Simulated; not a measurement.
# W3O10: one candidate structure, part 3 of 4

Where does W3O10 go from the start given, structure listed in a database for this formula (Fmm2, No. 42)?

DFT PBE, scalar-relativistic, plane waves, PAW. The steps go on from the part before.

### 4 Full relaxation

input.yaml reads:

```yaml
crystal:
  lattice:
    - [0.0, 6.35128641, 3.9796164869]
    - [3.6902710751, 0.0, 3.9796164869]
    - [3.6902710751, 6.35128641, 0.0]
  atoms:
    - { symbol: W, position: [0.0320608951, 0.0320608951, 0.4679391049] }
    - { symbol: W, position: [0.5320608951, 0.5320608951, 0.9679391049] }
    - { symbol: W, position: [0.9472451355, 0.9472451355, 0.0527548645] }
    - { symbol: O, position: [0.7179390974, 0.2905840358, 0.7094159642] }
    - { symbol: O, position: [0.2905840358, 0.7179390974, 0.2820609026] }
    - { symbol: O, position: [0.0659454775, 0.9248564681, 0.7196495474] }
    - { symbol: O, position: [0.9248564681, 0.0659454775, 0.2895485069] }
    - { symbol: O, position: [0.7104514931, 0.2803504526, 0.0751435319] }
    - { symbol: O, position: [0.2803504526, 0.7104514931, 0.9340545225] }
    - { symbol: O, position: [0.253309745, 0.253309745, 0.246690255] }
    - { symbol: O, position: [0.753309745, 0.753309745, 0.746690255] }
    - { symbol: O, position: [0.7319255645, 0.7319255645, 0.2680744355] }
    - { symbol: O, position: [0.2299609953, 0.2299609953, 0.7700390047], spin: 1.65 }
basis:
  ecutwfc: 420
kpoints:
  mp_grid: { grid: [8, 8, 8] }
hamiltonian:
  xc: pbe
scf:
  occupations: { method: gaussian, width: 0.02 }
output:
  forces: true
  stress: true
  eigenvalues: true
  populations: true
  write_density: true
  write_potential: true
  elf: true
  volumetric_format: npy
magnetization:
  spin_polarized: true
relax:
  adjacent_minimum: "off"
  f_tol: 0.01
  max_steps: 80
  cell: { stress_tol: 0.05 }
```

The run is started by

```console
$ dft run input.yaml --threads 4 --pin off --max-ram 8192MiB --backend cpu --events-out ev --progress --plain --runs-dir out
```

The log of the run:

```text
Warning: RAYON_NUM_THREADS=4 ignored (pool sized by the plan → 4); use --threads N
Engine: dft, aarch64-unknown-linux-gnu
Pseudopotentials: kind: paw
Pseudopotential: W, paw, valence charge 14, recommended cutoff 420 eV (normal), W.paw
Pseudopotential: O, paw, valence charge 6, recommended cutoff 420 eV (normal), O.paw
Functional definition: PBE
  parameter kappa = 0.804
  parameter beta = 0.06672455060314922
  exchange = pbe_x(kappa = kappa, mu = beta*pi^2/3)
  correlation = pbe_c(beta = beta)
Crystal: 13 atoms, lattice volume = 186.548 Å³
Basis set: ecut = 420 eV, 3637 PW (Γ), exchange–correlation on 108×80×100 points (8 copies of the dense FFT grid, shifted against one another)
Bands: 65, of which v1, the nominal top of the filled ones, is band 51 counted from 1 (50 counted from 0)
Symmetry: 4 space group operations
Space group: Fmm2 (ITA 42), of the structure as read, at distance tolerance 5.7e-5 Å
Magnetic group: BNS 42.219 (UNI 317), of the structure as read, at distance tolerance 5.7e-5 Å
k-points: 95 of 512 (time reversal used)
Non-local potential: W, projectors of the file, l = 0: 3, l = 1: 2, l = 2: 2, l = 3: 1
Non-local potential: O, projectors of the file, l = 0: 2, l = 1: 2, l = 2: 1
PAW form: soft (Blöchl's): semilocal exchange-correlation on the pseudo side does not see the compensation charge
PAW one-centre angular grid: W, 590 points (default); XC on 64 Gauss nodes
PAW one-centre angular grid: O, 110 points (default); XC on 64 Gauss nodes
Initial density: superposition of atomic densities (chi_scale 0.1, normalization cell, long waves kept (reshape's long-wave potential 0.06 eV rms))
Starting moments: Σ|m| = 1.65 μB on 1 of 13 sites
Initial wavefunctions: pseudopotential atomic-orbital guess
Functional: x = pbe(κ = 0.804, μ = 0.2195149727645171), c = pbe(β = 0.06672455060314922)
SCF iter   1: F=—  HF=-36835.930054 eV  |F-HF|=—  |Δ(HF+E_count)|=         —  Δρ=7.76e-2 (↑7.02e-2 ↓7.76e-2)  dr2=4.04e1  dr2_m=5.76e-1  M=2.000 μB ∫|m|=2.055 μB  β_m=0.30  ethr=3.10e-3  ⟨swp⟩=6.0  Hψ=45141  notcnv=0  defer=252
Mixer restart at iter 1: flushing history
preconditioner: auto → Resta (q_TF=auto, 2.467 Å⁻¹)  ε∞=4.6  [insulator: Δε(μ)=0.512 eV  Ē_g=12.664 eV  σ=0.020 eV  W_gap=1.00  n_scr=36 (ndim 8)  ℏωp=24.0 eV  f_vac=0.110  D(μ)=0.00/eV (n_scr^D=0)  ε∞_Penn≈4.6]
spin=Collinear: Resta preconditioning applied to the charge; magnetization (m = ρ↑ − ρ↓) channel mixes plain (no charge-response kernel on spin).
SCF iter   2: F=—  HF=-36827.732931 eV  |F-HF|=—  |Δ(HF+E_count)|=    8.20e0  Δρ=3.35e-2 (↑2.53e-2 ↓3.35e-2)  dr2=4.31e0  dr2_m=3.01e-1  M=2.000 μB ∫|m|=2.061 μB  β_m=0.36  ethr=3.10e-3  ⟨swp⟩=3.0  Hψ=24202  notcnv=0  defer=1294
SCF iter   3: F=—  HF=-36827.120784 eV  |F-HF|=—  |Δ(HF+E_count)|=   6.12e-1  Δρ=1.88e-2 (↑1.45e-2 ↓1.88e-2)  dr2=8.07e-1  dr2_m=9.34e-2  M=2.000 μB ∫|m|=2.066 μB  β_m=0.63  ethr=3.10e-3  ⟨swp⟩=2.9  Hψ=22209  notcnv=0  defer=1291
SCF iter   4: F=—  HF=-36827.221632 eV  |F-HF|=—  |Δ(HF+E_count)|=   1.01e-1  Δρ=7.40e-3 (↑7.40e-3 ↓6.84e-3)  dr2=3.64e-1  dr2_m=4.12e-3  M=2.000 μB ∫|m|=2.087 μB  β_m=0.53  ethr=7.91e-4  ⟨swp⟩=2.0  Hψ=21009  notcnv=0  defer=1291
SCF iter   5: F=—  HF=-36827.177097 eV  |F-HF|=—  |Δ(HF+E_count)|=   4.45e-2  Δρ=2.61e-3 (↑2.49e-3 ↓2.61e-3)  dr2=3.34e-2  dr2_m=3.91e-3  M=2.000 μB ∫|m|=2.100 μB  β_m=0.64  ethr=3.57e-4  ⟨swp⟩=2.0  Hψ=20343  notcnv=0  defer=1293
SCF iter   6: F=—  HF=-36827.186692 eV  |F-HF|=—  |Δ(HF+E_count)|=         —  Δρ=2.13e-3 (↑1.07e-3 ↓2.13e-3)  dr2=1.38e-2  dr2_m=2.14e-3  M=2.000 μB ∫|m|=2.112 μB  β_m=0.64  ethr=3.28e-5  ⟨swp⟩=2.0  Hψ=20112  notcnv=0  defer=1293
Mixer restart at iter 6: flushing history
SCF iter   7: F=—  HF=-36827.188752 eV  |F-HF|=—  |Δ(HF+E_count)|=   2.06e-3  Δρ=1.33e-3 (↑1.33e-3 ↓9.93e-4)  dr2=8.71e-3  dr2_m=2.61e-4  M=2.000 μB ∫|m|=2.121 μB  β_m=0.57  ethr=1.35e-5  ⟨swp⟩=2.0  Hψ=20474  notcnv=0  defer=1293
SCF iter   8: F=—  HF=-36827.188090 eV  |F-HF|=—  |Δ(HF+E_count)|=   6.62e-4  Δρ=5.93e-4 (↑4.92e-4 ↓5.93e-4)  dr2=1.60e-3  dr2_m=1.99e-4  M=2.000 μB ∫|m|=2.123 μB  β_m=0.64  ethr=8.54e-6  ⟨swp⟩=2.0  Hψ=19750  notcnv=0  defer=1293
SCF iter   9: F=—  HF=-36827.188653 eV  |F-HF|=—  |Δ(HF+E_count)|=   5.63e-4  Δρ=3.02e-4 (↑2.43e-4 ↓3.02e-4)  dr2=5.57e-4  dr2_m=1.03e-5  M=2.000 μB ∫|m|=2.128 μB  β_m=0.55  ethr=1.57e-6  ⟨swp⟩=2.0  Hψ=18295  notcnv=0  defer=1293
SCF iter  10: F=—  HF=-36827.188722 eV  |F-HF|=—  |Δ(HF+E_count)|=   6.84e-5  Δρ=1.19e-4 (↑7.17e-5 ↓1.19e-4)  dr2=5.43e-5  dr2_m=7.78e-6  M=2.000 μB ∫|m|=2.130 μB  β_m=0.72  ethr=5.46e-7  ⟨swp⟩=2.0  Hψ=17977  notcnv=0  defer=1293
SCF iter  11: F=—  HF=-36827.188781 eV  |F-HF|=—  |Δ(HF+E_count)|=   5.92e-5  Δρ=3.87e-5 (↑3.26e-5 ↓3.87e-5)  dr2=1.31e-5  dr2_m=1.50e-7  M=2.000 μB ∫|m|=2.131 μB  β_m=0.79  ethr=5.32e-8  ⟨swp⟩=2.0  Hψ=18508  notcnv=0  defer=1293
SCF iter  12: F=—  HF=-36827.188796 eV  |F-HF|=—  |Δ(HF+E_count)|=   1.54e-5  Δρ=2.62e-5 (↑2.09e-5 ↓2.62e-5)  dr2=3.46e-6  dr2_m=1.59e-7  M=2.000 μB ∫|m|=2.131 μB  β_m=0.71  ethr=1.28e-8  ⟨swp⟩=2.0  Hψ=19018  notcnv=0  defer=1293
SCF iter  13: F=—  HF=-36827.188797 eV  |F-HF|=—  |Δ(HF+E_count)|=   6.22e-7  Δρ=1.43e-5 (↑8.77e-6 ↓1.43e-5)  dr2=7.63e-7  dr2_m=5.77e-8  M=2.000 μB ∫|m|=2.131 μB  β_m=0.68  ethr=3.40e-9  ⟨swp⟩=2.0  Hψ=19166  notcnv=0  defer=1293
SCF iter  14: F=—  HF=-36827.188797 eV  |F-HF|=—  |Δ(HF+E_count)|=   1.98e-7  Δρ=2.98e-6 (↑2.51e-6 ↓2.98e-6)  dr2=7.51e-8  dr2_m=2.30e-9  M=2.000 μB ∫|m|=2.131 μB  β_m=0.78  ethr=7.48e-10  ⟨swp⟩=2.0  Hψ=18905  notcnv=0  defer=1293
SCF iter  15: F=-36827.188797 eV  HF=-36827.188797 eV  |F-HF|=1.89e-9  |Δ(HF+E_count)|=   3.76e-8  Δρ=2.19e-6 (↑1.31e-6 ↓2.19e-6)  dr2=2.40e-8  dr2_m=1.97e-9  M=2.000 μB ∫|m|=2.131 μB  ethr=7.36e-11  ⟨swp⟩=15.2  Hψ=88332  notcnv=0
SCF 1 converged in 15 iterations: F = -36827.188797 eV  dr2 = 2.40e-8
relax step   1: F+E_penalty+E_count = -36827.18879704 eV  Δ(F+E_penalty+E_count) = +0.000e0 eV  max|allowed force component| = 1.698e-2 eV/Å  Δτ_max = 0.0000 Å  P = +0.008 GPa  Ω = 186.548 Å³  (15 SCF iters, dr2 threshold 1.00e-7 eV, accepted)
[... from here on, the SCF cycles and remarks between the steps are left out ...]
relax step   2: F+E_penalty+E_count = -36827.18892017 eV  Δ(F+E_penalty+E_count) = -1.231e-4 eV  max|allowed force component| = 4.516e-2 eV/Å  Δτ_max = 0.0016 Å  P = -0.001 GPa  Ω = 186.599 Å³  energy of the carried Pulay correction = -2.075e-4 eV  (6 SCF iters, dr2 threshold 2.11e-7 eV, accepted)
relax step   3: F+E_penalty+E_count = -36827.18874761 eV  Δ(F+E_penalty+E_count) = +1.726e-4 eV  max|allowed force component| = 4.766e-2 eV/Å  Δτ_max = 0.0014 Å  P = -0.007 GPa  Ω = 186.684 Å³  energy of the carried Pulay correction = -5.555e-4 eV  (6 SCF iters, dr2 threshold 1.27e-7 eV, accepted)
relax step   4: F+E_penalty+E_count = -36827.18842992 eV  Δ(F+E_penalty+E_count) = +3.177e-4 eV  max|allowed force component| = 1.776e-2 eV/Å  Δτ_max = 0.0022 Å  P = +0.010 GPa  Ω = 186.795 Å³  energy of the carried Pulay correction = -1.007e-3 eV  (6 SCF iters, dr2 threshold 1.42e-7 eV, accepted)
relax step   5: F+E_penalty+E_count = -36827.18797739 eV  Δ(F+E_penalty+E_count) = +4.525e-4 eV  max|allowed force component| = 2.191e-2 eV/Å  Δτ_max = 0.0025 Å  P = -0.017 GPa  Ω = 186.905 Å³  energy of the carried Pulay correction = -1.458e-3 eV  (7 SCF iters, dr2 threshold 1.97e-8 eV, rejected (line search))
relax step   6: F+E_penalty+E_count = -36827.18817739 eV  Δ(F+E_penalty+E_count) = +2.525e-4 eV  max|allowed force component| = 7.750e-3 eV/Å  Δτ_max = 0.0010 Å  P = -0.013 GPa  Ω = 186.862 Å³  energy of the carried Pulay correction = -1.282e-3 eV  (10 SCF iters, accepted)
relax step   7: F+E_penalty+E_count = -36827.18952717 eV  Δ(F+E_penalty+E_count) = -1.350e-3 eV  max|allowed force component| = 7.979e-3 eV/Å  Δτ_max = 0.0000 Å  P = +0.000 GPa  Ω = 186.862 Å³  stress off target by 4.20e-2 GPa  SCF on the basis re-selected at this cell (its energy is not comparable with the rows above)  (9 SCF iters)
basis re-selected at this cell: Δ(F+E_penalty+E_count) = -1.350e-3 eV, ΔP = +0.013 GPa vs the last step (what re-selecting the basis moved, of the pressure what is left beyond the Pulay correction that the steps carried, after the strain that the cell walked since its last selection, with what the two solves' SCF thresholds leave and, on support functions, any second-order correction that the steps lacked; it is no measure of the basis error at this ecutwfc). This SCF's stress stands 4.20e-2 GPa from its target on what of the cell is left free (relax.cell.stress_tol is 5.00e-2 GPa) and its largest allowed force component is 7.98e-3 eV/Å (relax.f_tol is 1.00e-2 eV/Å): within both
SCF converged after 9 iterations
Magnetization: 2.0000 μB (52.0000 up, 50.0000 down)
Absolute magnetization: 2.1303 μB (∫|ρ↑−ρ↓|, with the PAW one-centre terms)
Spin contamination: 0.0076 ħ² per cell (⟨S²⟩ above its minimum at these occupations)
Per-site moments (μB) at R_I (Å): [(-0.003267812885127954, 0.7256001852950428), (-0.003267812885127923, 0.7256001852950429), (-0.008395822346662222, 0.7071216812290068), (0.007134694888255767, 0.7896204618461361), (0.007134694888255732, 0.7896204618461361), (0.07410393679026997, 0.7889496429708506), (0.07410393679026987, 0.7889496429708512), (0.07410393679026978, 0.7889496429708505), (0.07410393679026978, 0.7889496429708507), (0.018421810627655893, 0.7256001852950428), (0.01842181062765587, 0.7256001852950429), (0.0030295720308222266, 0.7071216812290068), (1.5011573105579896, 0.9295672246022976)]
Free energy (F): -36827.189527 eV
Harris-Foulkes:  -36827.189527 eV  (|F-HF|=0.00e0)
Internal energy: -36827.189527 eV  (E = F + TS)
E sigma→0 (E₀):  -36827.189527 eV
Fermi energy:    4.840187 eV
--- Per-component energies (eV) ---
  E_band       = -1158.086597
  E_kinetic    = 3070.023113
  E_local      = -9040.070759  (includes V_loc(G=0)·N_el)
  E_nonlocal   = 475.184696
  E_hartree    = 3349.929813
  E_xc         = -1524.469168
  E_vxc        = -1637.913808  (∫ρ·V_xc dr)
  E_paw        = -27262.958472  (= ΣΔE_a)
  E_vpaw       = -725.193341  (= ΣTr[D̂ρ^β])
  E_aug_tail   = 0.023902  (compensation charges beyond the density's cutoff)
  E_ewald      = -5894.852652
  E_smearing   = -0.000000  (= −TS)
  E_closure    = -0.000000  (closes the sum)
  Σ components = -36827.189527   (vs F -36827.189527, Δ=0.00e0)
--- Forces (eV/Å), atoms counted from 1 ---
  atom   1  W      0.00000000    -0.00000000     0.00133809
  atom   2  W      0.00000000     0.00000000     0.00133809
  atom   3  W      0.00000000     0.00000000    -0.00315596
  atom   4  O      0.00000000    -0.00022225     0.00088782
  atom   5  O     -0.00000000     0.00022225     0.00088782
  atom   6  O      0.00240495     0.00303668    -0.00061975
  atom   7  O     -0.00240495    -0.00303668    -0.00061975
  atom   8  O     -0.00240495     0.00303668    -0.00061975
  atom   9  O      0.00240495    -0.00303668    -0.00061975
  atom  10  O      0.00000000    -0.00000000    -0.00258227
  atom  11  O      0.00000000     0.00000000    -0.00258227
  atom  12  O     -0.00000000    -0.00000000     0.00797913
  atom  13  O      0.00000000    -0.00000000    -0.00163265
  max |Σ_I F_I| component: 1.21e-6 eV/Å
--- Stress (GPa, compression-positive) ---
       -0.022307      -0.000000      -0.000000
       -0.000000      -0.019318       0.000000
       -0.000000       0.000000       0.041986
  P = ⅓ Tr σ = 0.0001 GPa (0.001 kbar)
--- Band table (eV; the first three rows and the last of 190) ---
  k-point 0 ↑: bands = ["-69.6845", "-69.6835", "-69.2505", "-34.0553", "-34.0213", "-33.9648", "-33.9340", "-33.9317", "-33.8614", "-33.6126", "-33.5746", "-33.5387", "-13.5635", "-13.1285", "-12.7280", "-12.6881", "-12.4629", "-11.7060", "-11.6671", "-11.5758", "-11.4134", "-11.1745", "-1.6955", "-1.5626", "-1.5161", "-1.2259", "-0.3943", "-0.3066", "-0.2717", "0.5243", "1.0155", "1.4749", "1.7024", "1.9918", "1.9980", "2.1705", "2.2520", "2.6006", "2.6258", "2.6944", "2.7093", "2.7354", "2.7632", "3.0855", "3.3584", "3.4188", "3.6002", "3.7810", "3.8521", "3.8974", "4.4285", "4.6585", "7.4344", "7.5312", "7.5560", "7.8584", "8.7343", "9.5140", "10.0330", "10.3226", "10.5074", "10.8536", "11.4676", "11.5957", "11.9291"]
[... 3 lines left out ...]
--- Relaxed structure (6 steps of the walk, 5 accepted, 1 SCFs on fresh bases) ---
  F+E_penalty+E_count = -36827.18952717 eV   max|allowed force component| = 7.979e-3 eV/Å   (the final SCF, on the basis selected at the relaxed cell)
  cell:  # Å, volume = 186.8618 Å³
    - [-2.717615217039768e-19, 6.346431366160246, 3.993024735737421]
    - [3.686879421942255, 1.5659214082201455e-19, 3.993024735737421]
    - [3.686879421942255, 6.346431366160246, -5.019165101361186e-19]
  atoms:
    - { symbol: W, position: [0.032717357935899034, 0.03271735793589898, 0.467282642064101] }
    - { symbol: W, position: [0.5327173579358989, 0.5327173579358989, 0.9672826420641011] }
    - { symbol: W, position: [0.9470949547195244, 0.9470949547195244, 0.05290504528047557] }
    - { symbol: O, position: [0.7176787669869735, 0.29053850196711584, 0.7094614980328839] }
    - { symbol: O, position: [0.29053850196711595, 0.7176787669869734, 0.2823212330130265] }
    - { symbol: O, position: [0.06605408997163514, 0.9247344392869927, 0.7195810971249177] }
    - { symbol: O, position: [0.924734439286993, 0.06605408997163492, 0.289630373616454] }
    - { symbol: O, position: [0.7103696263835458, 0.2804189028750821, 0.07526556071300688] }
    - { symbol: O, position: [0.28041890287508225, 0.7103696263835457, 0.9339459100283649] }
    - { symbol: O, position: [0.2529803000217754, 0.2529803000217753, 0.24701969997822465] }
    - { symbol: O, position: [0.7529803000217754, 0.7529803000217754, 0.7470196999782246] }
    - { symbol: O, position: [0.7324413409571737, 0.7324413409571737, 0.2675586590428263] }
    - { symbol: O, position: [0.22927406093660715, 0.22927406093660704, 0.7707259390633929] }
--- Löwdin populations: 13 sites ---
  site symbol       q [e]    m [muB]
     0      W     12.1246    -0.0122
     1      W     12.1246    -0.0122
     2      W     12.1485    -0.0405
     3      O      6.5902     0.0078
     4      O      6.5902     0.0078
     5      O      6.5844     0.0821
     6      O      6.5844     0.0821
     7      O      6.5844     0.0821
     8      O      6.5844     0.0821
     9      O      6.5234     0.0242
    10      O      6.5234     0.0242
    11      O      6.4315    -0.0011
    12      O      6.1186     1.6794
  spilling = 0.004778 (of n_electrons = 102.000000)
```

It took 11 min on 4 threads of Arm Neoverse V1, shared host; peak memory 1.8 GiB.

The steps of the relaxation:

| step | E - E(step 1) (eV/cell) | largest force component (eV/Å) | pressure (GPa) | volume (Å³) |
| --- | --- | --- | --- | --- |
| 1 | 0.0000 | 0.0170 | 0.01 | 186.55 |
| 2 | -0.0001 | 0.0452 | 0.00 | 186.60 |
| 3 | 0.0000 | 0.0477 | -0.01 | 186.68 |
| 4 | 0.0004 | 0.0178 | 0.01 | 186.79 |
| 5 | 0.0008 | 0.0219 | -0.02 | 186.90 |
| 6 | 0.0006 | 0.0077 | -0.01 | 186.86 |
| 7 | -0.0007 | 0.0080 | 0.00 | 186.86 |

Step 1 is the start. Step 7 repeats the geometry before it on a plane-wave basis chosen anew for that cell, so its energy need not be comparable with the rows above. Step 5 was tried and not accepted.

|  | before | after | change |
| --- | --- | --- | --- |
| a (Å) | 7.495 | 7.498 | 0.0 % |
| b (Å) | 5.427 | 5.435 | +0.1 % |
| c (Å) | 7.346 | 7.340 | -0.1 % |
| α (°) | 70.03 | 70.08 | +0.1 % |
| β (°) | 42.89 | 42.96 | +0.2 % |
| γ (°) | 67.09 | 66.97 | -0.2 % |
| volume (Å³/atom) | 14.35 | 14.37 | +0.2 % |
| shortest distance (Å) | 1.714 | 1.714 | 0.0 % |
| space group (0.01 Å) | Fmm2 | Fmm2 | same |

The run keeps the 4 symmetry operations of the start, so it could not have lowered the symmetry.

Per atom:

| atom | moment in the atom's sphere (μB) | Löwdin electrons |
| --- | --- | --- |
| W1 | 0.00 | 12.12 |
| W2 | 0.00 | 12.12 |
| W3 | -0.01 | 12.15 |
| O4 | 0.01 | 6.59 |
| O5 | 0.01 | 6.59 |
| O6 | 0.07 | 6.58 |
| O7 | 0.07 | 6.58 |
| O8 | 0.07 | 6.58 |
| O9 | 0.07 | 6.58 |
| O10 | 0.02 | 6.52 |
| O11 | 0.02 | 6.52 |
| O12 | 0.00 | 6.43 |
| O13 | 1.50 | 6.12 |

The Löwdin counts miss 0.49 of the 102 electrons, which the atomic orbitals do not span, so they are no charges.

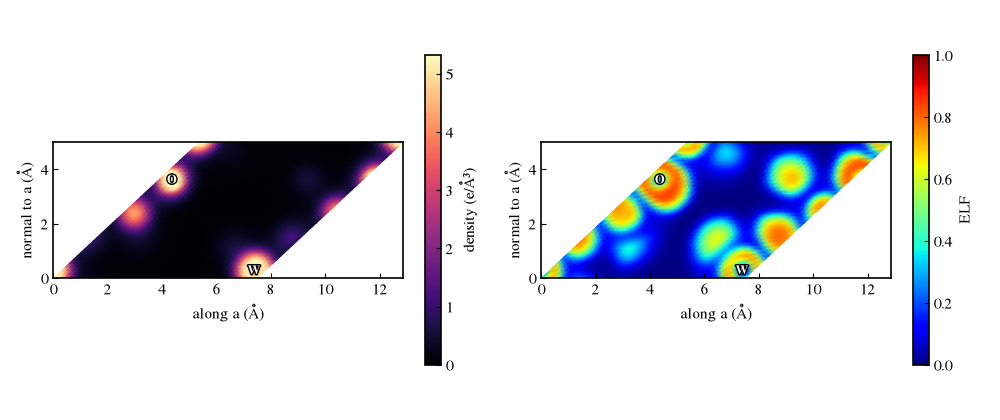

Density (left) and ELF (right) in a lattice plane of the grid's cell (edges 7.50 and 7.34 Å, at 0.925 of the third edge), which holds W and O. Only atoms in the plane are labelled; the density scale stops at 5.32 e/Å³. Both are smooth fields of the valence electrons: close to the nuclei they are not physical.

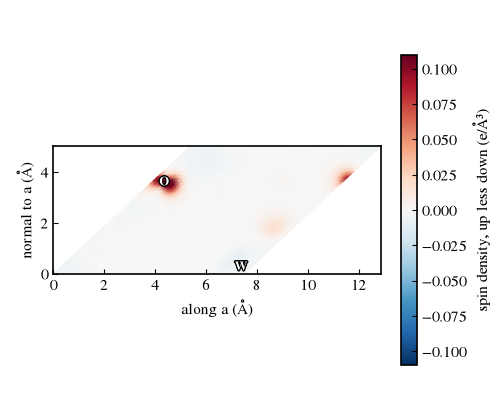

Spin density in a lattice plane of the grid's cell (edges 7.50 and 7.34 Å, at 0.925 of the third edge), which holds W and O.

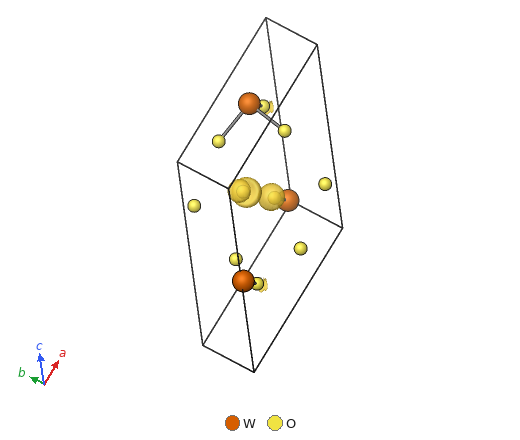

Surface of ELF = 0.85, drawn in one cell.

Outside the cores ELF peaks at 0.93 beside O, off the lines to its neighbours, 0.6 Å from O; 0.91 in the shell around O, 0.6 Å from O.

(Continued in part 4 of 4.)
